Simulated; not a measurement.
# Where Sb_S puts its levels in the gap of FeAsS (P2_1/c)

Aim: at which Fermi levels does Sb_S in FeAsS (P2_1/c) change its charge? The model is a cell of 24 host atoms with 1 S taken out and 1 Sb put in.

Method: place-levels on LDA runs: charge-transition levels and formation energies with image-charge correction and potential alignment at the atomic sites; PAW set soft_1.

**1. Set-up**

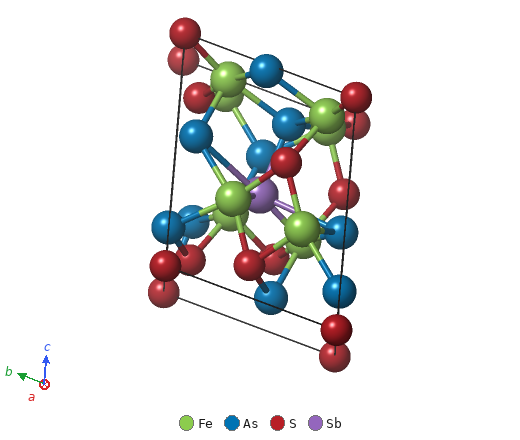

The cell as given, from a free direction (iron green, arsenic blue, sulfur red, antimony purple). Bonds to atoms that aren't drawn are left out. Some periodic images of atoms are drawn too.

The cell holds 24 atoms: 8 Fe, 8 As, 7 S and 1 Sb. Its edges and angles: a = 7.907 Å, b = 6.275 Å, c = 7.890 Å, α = 66.7°, β = 72.5°, γ = 66.5°. It derives from FeAsS (space group P2_1/c). Nearest the centre at fractional (0.519, 0.804, 0.347): Sb24 at 0.00 Å, Fe6 at 2.14 Å, Fe8 at 2.15 Å, Fe1 at 2.16 Å, As11 at 2.37 Å, As9 at 2.98 Å, As14 at 3.01 Å, S20 at 3.10 Å.

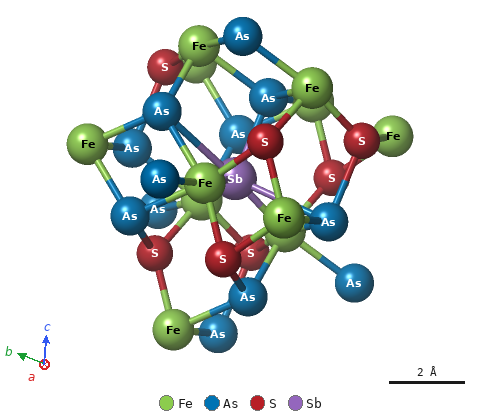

The atoms within 5 Å of the centre.

Known beforehand: the electronic dielectric constant, principal values (21.95, 22.17, 24.24), and the static one, principal values (32.80, 34.47, 35.91), computed on the host (DFPT, PBEsol, on the LDA cell), and a cell off the functional's own equilibrium shifts the ionic part.

The cell's shortest repeat is 6.3 Å.

**2. The runs of each charge state**

Levels follow from differences of total energies between charge states, each relaxed by itself.

Each atom starts 0.03 Å or so off its site in a random direction. Forces are taken at one point at (¼, ¼, ¼). The cell holds 1 electron more than the neutral one, with a uniform background that keeps it neutral on the whole.

The sampling was tested on the host first: at the k-points planned (1x1x1 shifted 0.25 0.25 0.25) its energy lies -0.025 eV an atom from the dense-mesh value, a large miss, so this sampling is coarse for the host.

One of the inputs; charge, spin and start change from state to state.

qm1.relax/input.yaml

```yaml
crystal:
  lattice:
    - [-2.10569692, 5.54420288, 5.22958476]
    - [3.50863805, 0.0, 5.20205048]
    - [5.61433497, 5.54420288, -0.02753428]
  atoms:
    - { symbol: Fe, position: [0.2501495, 0.95264154, 0.2591486] }
    - { symbol: Fe, position: [0.7501495, 0.45264154, 0.7591486] }
    - { symbol: Fe, position: [0.2498505, 0.54735846, 0.2408514] }
    - { symbol: Fe, position: [0.7498505, 0.04735846, 0.7408514] }
    - { symbol: Fe, position: [0.2591486, 0.03806037, 0.7501495] }
    - { symbol: Fe, position: [0.7591486, 0.53806037, 0.2501495] }
    - { symbol: Fe, position: [0.2408514, 0.46193963, 0.7498505] }
    - { symbol: Fe, position: [0.7408514, 0.96193963, 0.2498505] }
    - { symbol: As, position: [0.17922866, 0.19283249, 0.45363353] }
    - { symbol: As, position: [0.67922866, 0.69283249, 0.95363353] }
    - { symbol: As, position: [0.45363353, 0.67430532, 0.67922866] }
    - { symbol: As, position: [0.95363353, 0.17430532, 0.17922866] }
    - { symbol: As, position: [0.04636647, 0.82569468, 0.82077134] }
    - { symbol: As, position: [0.54636647, 0.32569468, 0.32077134] }
    - { symbol: As, position: [0.32077134, 0.30716751, 0.04636647] }
    - { symbol: As, position: [0.82077134, 0.80716751, 0.54636647] }
    - { symbol: S, position: [0.4812877, 0.19573377, 0.65262121] }
    - { symbol: S, position: [0.9812877, 0.69573377, 0.15262121] }
    - { symbol: S, position: [0.15262121, 0.67035732, 0.4812877] }
    - { symbol: S, position: [0.65262121, 0.17035732, 0.9812877] }
    - { symbol: S, position: [0.34737879, 0.82964268, 0.0187123] }
    - { symbol: S, position: [0.84737879, 0.32964268, 0.5187123] }
    - { symbol: S, position: [0.0187123, 0.30426623, 0.84737879] }
    - { symbol: S, position: [0.5187123, 0.80426623, 0.34737879] }
  supercell: [1, 1, 1]
  defects: [{ substitution: { at: 23, symbol: Sb } }]
total_charge: -1
basis:
  ecutwfc: 420
  xc_grid: 2
hamiltonian:
  xc: lda
  pseudopotentials: { kind: paw, paw: { folder: soft_1 }, xc_functional: pbe }
kpoints:
  mp_grid: { grid: [1, 1, 1], shift: [0.25, 0.25, 0.25] }
scf:
  occupations: { method: fixed }
  max_iter: 60
output:
  forces: true
  charged_corrections:
    epsilon: [[21.97, 0.0, -0.06], [0.0, 24.24, 0.0], [-0.06, 0.0, 22.15]]
    static_epsilon: [[32.93, 0.0, -0.44], [0.0, 35.91, 0.0], [-0.44, 0.0, 34.34]]
relax:
  f_tol: 0.02
  max_steps: 80
  random_displacement: { amplitude: 0.03, seed: 2248 }
checkpoint:
  write: "../qm1.relax.run"
  compress: false
  write_wavefunctions: true
  write_every: 100000
```

Launch:

```bash
dft run input.yaml --threads 4 --pin off --max-ram 15073MiB --backend cpu --events-out ev --progress --plain --runs-dir out
```

The relaxed structure is kept and the sampling changed to a 2×2×2 shifted mesh.

The run of this state that the levels use, under LDA:

qm1.point/input.yaml

```yaml
crystal:
  checkpoint: "../qm1.relax.run"
  host: checkpoint
total_charge: -1
basis:
  ecutwfc: 420
  xc_grid: 2
hamiltonian:
  xc: lda
  pseudopotentials: { kind: paw, paw: { folder: soft_1 }, xc_functional: pbe }
kpoints:
  mp_grid: { grid: [2, 2, 2], shift: [0.5, 0.5, 0.5] }
scf:
  occupations: { method: fermi_dirac, width: 0.01 }
  max_iter: 60
output:
  forces: true
  eigenvalues: true
  charged_corrections:
    epsilon: [[21.97, 0.0, -0.06], [0.0, 24.24, 0.0], [-0.06, 0.0, 22.15]]
    static_epsilon: [[32.93, 0.0, -0.44], [0.0, 35.91, 0.0], [-0.44, 0.0, 34.34]]
    defect_position: [0.518712, 0.804266, 0.347379]
  eigenstates: { localisation: true }
  populations: true
  band_densities: [{ bands: [v1, v1] }, { bands: [c1, c1] }]
  write_density: true
  write_potential: true
  volumetric_format: npy
checkpoint:
  write: "../qm1.point.run"
  compress: false
  write_wavefunctions: false
  write_every: 100000
```

Relaxations under LDA at one point at (¼, ¼, ¼); times on 4 threads of Arm Neoverse N1, shared host:

```csv
charge,moment (μB),occupations,outcome,steps,largest displacement against the far atoms (Å),time
−1,0,fixed,converged,6,0.22,39 s
0,1,fixed,converged,6,0.23,1.8 min
+1,0,fixed,converged,7,0.26,53 s
−1,2,fixed,converged,14,0.28,3.8 min
+1,2,fixed,converged,10,0.23,3 min
```

Single points under LDA at a 2×2×2 shifted mesh; times on 4 threads of Arm Neoverse N1, shared host:

```csv
charge,moment (μB),occupations,outcome,time
−1,0,fermi-dirac,converged,36 s
0,1,fermi-dirac,converged,1.7 min
+1,0,fermi-dirac,converged,33 s
−1,2,fermi-dirac,converged,90 s
+1,2,fermi-dirac,converged,100 s
```

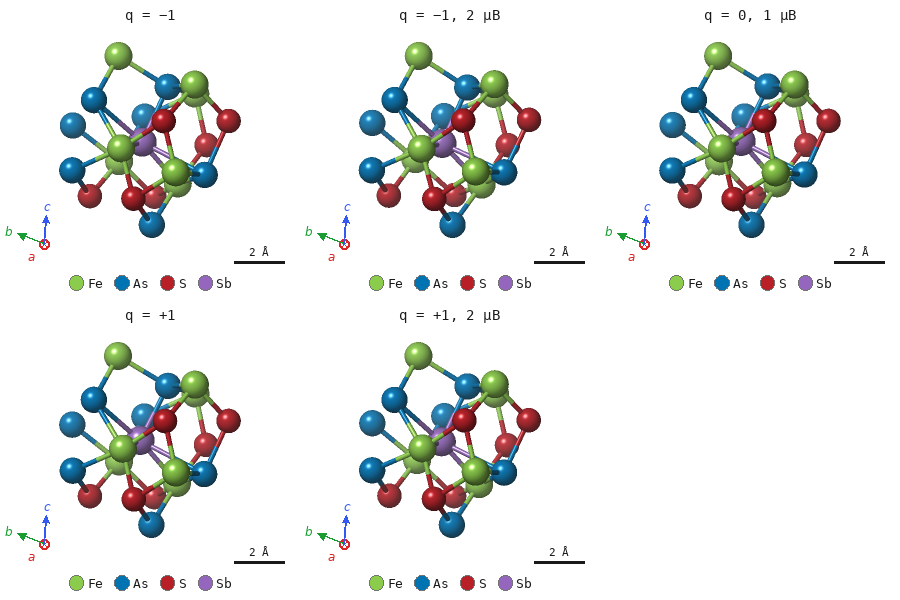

The structures near the centre after relaxation with LDA, by charge.

Distances (Å) from Sb24 to the nearest atoms after relaxation with LDA:

```csv
charge,moment (μB),1.,2.,3.,4.,5.,6.
−1,0,Fe 2.31,Fe 2.32,Fe 2.38,As 2.46,As 2.90,As 3.05
−1,2,Fe 2.31,Fe 2.35,Fe 2.42,As 2.47,As 2.95,As 3.04
0,1,Fe 2.33,Fe 2.33,Fe 2.39,As 2.46,As 2.88,As 3.09
+1,0,Fe 2.33,Fe 2.35,Fe 2.42,As 2.47,As 2.85,As 3.13
+1,2,Fe 2.33,Fe 2.34,Fe 2.43,As 2.47,As 2.89,As 3.07
```

**3. Levels against the band edges, LDA, a 2×2×2 shifted mesh**

A charged cell interacts with its images and the background, and its potential has another zero than the host's. place-levels removes the first by a point-charge model, screened by the static dielectric constant since the ions have relaxed around the charge, and the second by comparing potentials at atoms far from the defect.

The host is a run of the defect-free crystal in the same cutoffs, grids and k-points, so that basis and sampling errors cancel in part in the differences. Its band edges come from a run of the primitive cell that searches the zone for them. Chemical potentials are energies per atom of S (S12 rings, Pnnm, not the stable S8 form) and Sb (A7 rhombohedral), run with the same functional and cutoff.

levels.point.yaml

```yaml
host:
  run: host.point.run
  levels_from: { run: edges.point.run }
states: [qm1.point.run, q0_M1.point.run, qp1.point.run, qm1_M2.point.run, qp1_M2.point.run]
geometry_from:
  qm1.point.run: qm1.relax.run
  q0_M1.point.run: q0_M1.relax.run
  qp1.point.run: qp1.relax.run
  qm1_M2.point.run: qm1_M2.relax.run
  qp1_M2.point.run: qp1_M2.relax.run
  host.point.run: host.relax.run
chemical_potentials:
  S:
    energy: -869.479423
    dataset: "<sha256 of the dataset>"
  Sb:
    energy: -6335.885018
    dataset: <sha256 of the dataset>
epsilon:
  - [21.97, 0.0, -0.06]
  - [0.0, 24.24, 0.0]
  - [-0.06, 0.0, 22.15]
static_epsilon:
  - [32.93, 0.0, -0.44]
  - [0.0, 35.91, 0.0]
  - [-0.44, 0.0, 34.34]
vertical:
  - { from: qm1.point.run, to: qm1.point_neutral.run }
  - { from: qp1.point.run, to: qp1.point_neutral.run }
  - { from: qm1_M2.point.run, to: qm1_M2.point_neutral.run }
  - { from: qp1_M2.point.run, to: qp1_M2.point_neutral.run }
```

Launch:

```bash
dft place-levels levels.point.yaml -- --threads 4 --pin off --max-ram 15073MiB
```

Numbers of over 12 decimals in the logs are rounded to 6 here.

Output:

```text
[... repeated set-up lines and file paths are left out, and long positions are rounded to six places ...]
(+1/0) 0.038 eV beneath the valence edge, in the valence band
(0/-1) 0.119 eV above the valence edge, 0.666 eV under the conduction edge
formation energy of charge +1: +2.885 eV with the Fermi level at the valence edge
formation energy of charge 0: +2.848 eV with the Fermi level at the valence edge
formation energy of charge -1: +2.967 eV with the Fermi level at the valence edge
vertical -1 to 0: no energy, since no alignment is typed
  the change from vertical[0].from (qm1.point.run) to vertical[0].to (qm1.point_neutral.run): by its potential at epsilon [[21.97, 0, -0.06], [0, 24.24, 0], [-0.06, 0, 22.15]] it stands at 0.632 0.770 0.265, with an rms radius of about 4.4 Å (3.2 2.2 2.2 Å [...]
vertical +1 to 0: no energy, since no alignment is typed
  the change from vertical[1].from (qp1.point.run) to vertical[1].to (qp1.point_neutral.run): by its potential at epsilon [[21.97, 0, -0.06], [0, 24.24, 0], [-0.06, 0, 22.15]] it stands at 0.653 0.747 0.302, with an rms radius of about 4.4 Å (2.8 2.2 2.6 Å [...]
vertical -1 to 0: no energy, since no alignment is typed
  the change from vertical[2].from (qm1_M2.point.run) to vertical[2].to (qm1_M2.point_neutral.run): by its potential at epsilon [[21.97, 0, -0.06], [0, 24.24, 0], [-0.06, 0, 22.15]] it stands at 0.756 0.190 0.255, with an rms radius of about 4.0 Å (2.1 2.4 [...]
vertical +1 to 0: no energy, since no alignment is typed
  the change from vertical[3].from (qp1_M2.point.run) to vertical[3].to (qp1_M2.point_neutral.run): by its potential at epsilon [[21.97, 0, -0.06], [0, 24.24, 0], [-0.06, 0, 22.15]] it stands at 0.479 0.745 0.324, with an rms radius of about 4.4 Å (3.1 2.0 [...]
  edges by lda of host.levels_from (edges.point.run), its mesh sampled to repeats of 27.72 Å (the valence edge +0.022 eV and the conduction edge -0.109 eV from those of the host's own run), gap 0.785 eV; the host is sampled to repeats of 15.78 Å
  the defect's cells are sampled to repeats of 15.78 Å, like sampling
  charge +1: -85999.0290 eV with its correction of +0.631 eV, at epsilon [[32.93, 0, -0.44], [0, 35.91, 0], [-0.44, 0, 34.34]], aligned at sites: +0.5443 eV, mean over 16 atomic sites at or beyond 3.14 Å from the host's site at [0.5161, 0.8119, 0.3498] by the [...]
  charge 0: +0.000 eV for its dipole among its images, +0.000 omitted
  states[1] (q0_M1.point.run): levels filled in part (TS 0.005 eV): its energy is of no whole electron's
  charge -1: -85970.7092 eV with its correction of -0.587 eV, at epsilon [[32.93, 0, -0.44], [0, 35.91, 0], [-0.44, 0, 34.34]], aligned at sites: +0.6734 eV, mean over 16 atomic sites at or beyond 3.14 Å from the host's site at [0.5161, 0.8119, 0.3498] by the [...]
  charge +1: states[2] (qp1.point.run) stands 0.022 eV higher, with a moment of 0.00 μB against 2.00
  states[2] (qp1.point.run): levels filled in part (TS 0.009 eV): its energy is of no whole electron's
  charge -1: states[3] (qm1_M2.point.run) stands 0.592 eV higher, with a moment of 2.00 μB against 0.00
  of states[4] (qp1_M2.point.run): it parts from the run at its places by a charge that spreads by about 3.1 Å along one vector (1.2 Å or more is wide), by its potential at epsilon [[21.97, 0, -0.06], [0, 24.24, 0], [-0.06, 0, 22.15]], taken for that of held [...]
  of states[1] (q0_M1.point.run): its alignment with the host at atomic sites is doubtful: the mean over the far sites moves by -0.0729 eV from their farther parts to their nearer, more than 0.05 eV. [...]
  of states[0] (qm1.point.run): how wide its charge is, is not read beside other atoms or cores, and a band state would take no correction. [...]
  of states[2] (qp1.point.run): it parts from the run at its places by a charge that spreads by about 2.2 Å along one vector (0.9 Å or more is wide), by its potential at epsilon [[21.97, 0, -0.06], [0, 24.24, 0], [-0.06, 0, 22.15]], taken for that of held [...]
  of states[3] (qm1_M2.point.run): it parts from the run at its places by a charge that spreads by about 2.4 Å along one vector (0.9 Å or more is wide), by its potential at epsilon [[21.97, 0, -0.06], [0, 24.24, 0], [-0.06, 0, 22.15]], taken for that of held [...]
  of vertical[0].from (qm1.point.run): its displacements don't fall off away from the defect: farther atoms stand 0.029 Å off the host's places. [...]
  vertical[0].to (qm1.point_neutral.run): levels filled in part (TS 0.004 eV): its energy is of no whole electron's
  of vertical[0].to (qm1.point_neutral.run): its displacements don't fall off away from the defect: farther atoms stand 0.029 Å off the host's places. [...]
  vertical[1].from (qp1.point.run): levels filled in part (TS 0.009 eV): its energy is of no whole electron's
  of vertical[1].from (qp1.point.run): its displacements don't fall off away from the defect: farther atoms stand 0.048 Å off the host's places. [...]
  vertical[1].to (qp1.point_neutral.run): levels filled in part (TS 0.001 eV): its energy is of no whole electron's
  of vertical[1].to (qp1.point_neutral.run): its displacements don't fall off away from the defect: farther atoms stand 0.048 Å off the host's places. [...]
  of vertical[2].from (qm1_M2.point.run): 2 of its atoms bear a moment where their sites in the host bear none, a quarter or more of an element's: the host was run without spin, so run it with spin; [...]
  of vertical[2].to (qm1_M2.point_neutral.run): 2 of its atoms bear a moment where their sites in the host bear none, a quarter or more of an element's: the host was run without spin, so run it with spin; [...]
  of vertical[3].from (qp1_M2.point.run): 3 of its atoms bear a moment where their sites in the host bear none, a quarter or more of an element's: the host was run without spin, so run it with spin; [...]
  of vertical[3].to (qp1_M2.point_neutral.run): 2 of its atoms bear a moment where their sites in the host bear none, a quarter or more of an element's: the host was run without spin, so run it with spin; [...]
```

It took 0.66 s on 4 threads of Arm Neoverse N1, shared host.

Under LDA the gap is 0.79 eV, (+1/0) -0.04 (outside the gap), (0/−1) 0.12 eV.

Levels between the charges placed, in eV above the valence top:

```csv
,gap (eV),(+1/0),(0/−1)
LDA,0.79,-0.04,0.12
```

Corrections by state:

```csv
charge,moment (μB),image terms and alignment (eV),band filling (eV),ε used,"over the lowest of its charge, as the program ranks them, band filling apart (eV)"
+1,2.0,0.631,-,"principal values (32.80, 34.47, 35.91)",0.000
0,1.0,0.000,-,-,0.000
−1,0.0,-0.587,-,"principal values (32.80, 34.47, 35.91)",0.000
+1,0.0,0.635,-,"principal values (32.80, 34.47, 35.91)",0.022
−1,2.0,-0.620,-,"principal values (32.80, 34.47, 35.91)",0.592
```

The charged structures listed were also run neutral, and place-levels reads from each pair, by the potential or the spins, how wide the charge is by which they differ; that can be the carrier of either run.

```csv
charge,rms radius (Å),spread where it is widest against the cell (Å),wide from (Å),reading
+1,4.4,3.06,1.24,wide
−1,4.4,3.16,1.24,wide
```

The neutral runs of these pairs need not share the spin of the lowest neutral state, and very wide values only mean spread over the cell.

From the program's caveats on the states, each cut to its opening words:

- charge +1 (2 μB): it parts from the run at its places by a charge that spreads by about 3.1 Å along one vector (1.2 Å or more is wide), by its potential at epsilon [[21.97, 0, [...]
- charge +1 (2 μB): the host's ions (past the first shell or, of a walk that freed a part, those that it held) aren't shown at rest: they stand up to 0.161 Å off their sites, 1.45 [...]
- charge +1 (2 μB): 3 of its atoms bear a moment where their sites in the host bear none, a quarter or more of an element's: the host was run without spin, so run it with spin
- charge +1 (2 μB): its displacements don't fall off away from the defect: farther atoms stand 0.064 Å off the host's places
- charge +1 (2 μB), 0 (1 μB), −1 (2 μB): it set out from the moments of a save, which an earlier run chose
- charge +1 (2 μB): its moments are held at its close (magnetization.spin_locking), by a field of 0.058 eV a Bohr magneton, and its energy and levels are of the state that this [...]
- charge 0 (1 μB): its alignment with the host at atomic sites is doubtful: the mean over the far sites moves by -0.0729 eV from their farther parts to their nearer, more than [...]
- charge 0 (1 μB): its displacements don't fall off away from the defect: farther atoms stand 0.038 Å off the host's places
- charge 0 (1 μB): its moments are held at its close (magnetization.spin_locking), by a field of 0.056 eV a Bohr magneton, and its energy and levels are of the state that this [...]
- charge −1: how wide its charge is, is not read beside other atoms or cores, and a band state would take no correction
- charge −1: its alignment with the host at atomic sites is doubtful: the mean over the far sites moves by -0.1066 eV from their farther parts to their nearer, more than [...]
- charge −1: its displacements don't fall off away from the defect: farther atoms stand 0.029 Å off the host's places
- charge +1: it parts from the run at its places by a charge that spreads by about 2.2 Å along one vector (0.9 Å or more is wide), by its potential at epsilon [[21.97, 0, [...]
- charge +1: the host's ions (past the first shell or, of a walk that freed a part, those that it held) aren't shown at rest: they stand up to 0.102 Å off their sites, 1.12 [...]

Chemical potentials of the elements' reference phases, run alike. Formation energies (elemental references), with the Fermi level at the valence top and at the conduction bottom (gap 0.79 eV):

```csv
charge,at valence top (eV),at conduction bottom (eV),correction included (eV)
+1,2.89,3.67,0.63
0,2.85,2.85,0.00
−1,2.97,2.18,-0.59
```

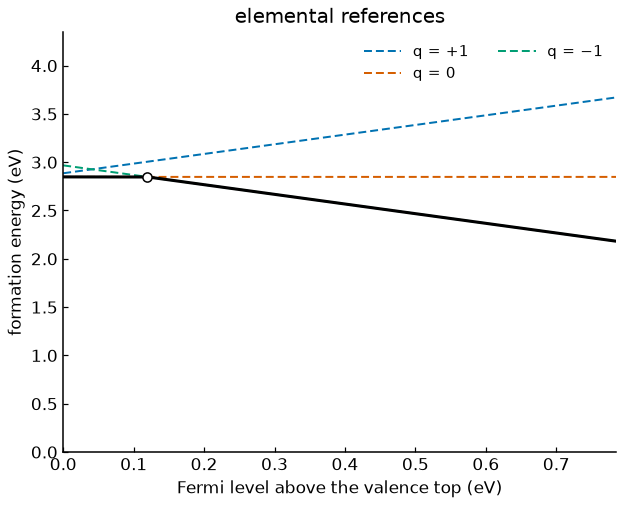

Formation energy against Fermi level; the thick line follows the lowest charge state and circles mark the transition levels.

Charge transition levels, in eV, zero at the valence-band top of the host:

```csv
,conduction bottom,valence top
Sb_S,0.79,0.00
```

```csv
,level,energy (eV)
Sb_S,(+1/0),-0.04
Sb_S,(0/−1),0.12
```

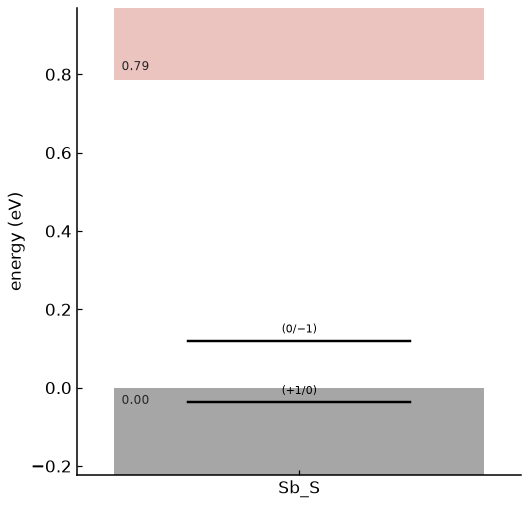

Charge transition levels. Shaded: valence and conduction bands.

**4. The same at the relaxations' own k-points**

The relaxations' own energies give the levels at their sampling, for comparison.

levels.relax_mesh.yaml

```yaml
host:
  run: host.relax.run
  levels_from: { run: edges.relax.run }
states: [qm1.relax.run, q0_M1.relax.run, qp1.relax.run, qm1_M2.relax.run, qp1_M2.relax.run]
chemical_potentials:
  S:
    energy: -869.479423
    dataset: "<sha256 of the dataset>"
  Sb:
    energy: -6335.885018
    dataset: <sha256 of the dataset>
```

Launch:

```bash
dft place-levels levels.relax_mesh.yaml -- --threads 4 --pin off --max-ram 15073MiB
```

Output:

```text
(+1/0) 0.047 eV beneath the valence edge, in the valence band
(0/-1) 0.070 eV above the valence edge, 0.715 eV under the conduction edge
formation energy of charge +1: +2.912 eV with the Fermi level at the valence edge
formation energy of charge 0: +2.866 eV with the Fermi level at the valence edge
formation energy of charge -1: +2.936 eV with the Fermi level at the valence edge
  edges by lda of host.levels_from (edges.relax.run), its mesh sampled to repeats of 27.72 Å (the valence edge +0.230 eV and the conduction edge -0.026 eV from those of the host's own run), gap 0.785 eV; the host is sampled to repeats of 7.89 Å
[... the lines on each state left out ...]
```

Run time: 0.24 s. Hardware: 4 threads.

Levels between neighbouring charges, in eV above the valence top:

```csv
,gap (eV),(+1/0),(0/−1)
"one point at (¼, ¼, ¼)",0.79,-0.05,0.07
a 2×2×2 shifted mesh,0.79,-0.04,0.12
```

Going from one point at (¼, ¼, ¼) to a 2×2×2 shifted mesh moves the levels that carry no band-filling term by up to 0.05 eV and formation energies against the elements by up to 0.03 eV.

(Part 1 of 2 ends here.)

[Logs are printed without paths, hosts, clocks, repeated set-up lines and the standing remarks that a program may print on its own settings, such as how far it seeks lower states.]

[Hosts, paths, dates, database ids (printed as entryN), source tags and the programs' standing remarks are cut or masked in the printed files.]

[Where a table of states has a column of steps, it counts the stored structures, which are thinned; the runs took as many ionic steps or more.]

[A defect's name tells the site on which it was built; relaxed atoms can leave that site.]

[For some hosts the program warned that the k-mesh of the response run may be too coarse for force constants and the static dielectric constant; such warnings are not shown here.]
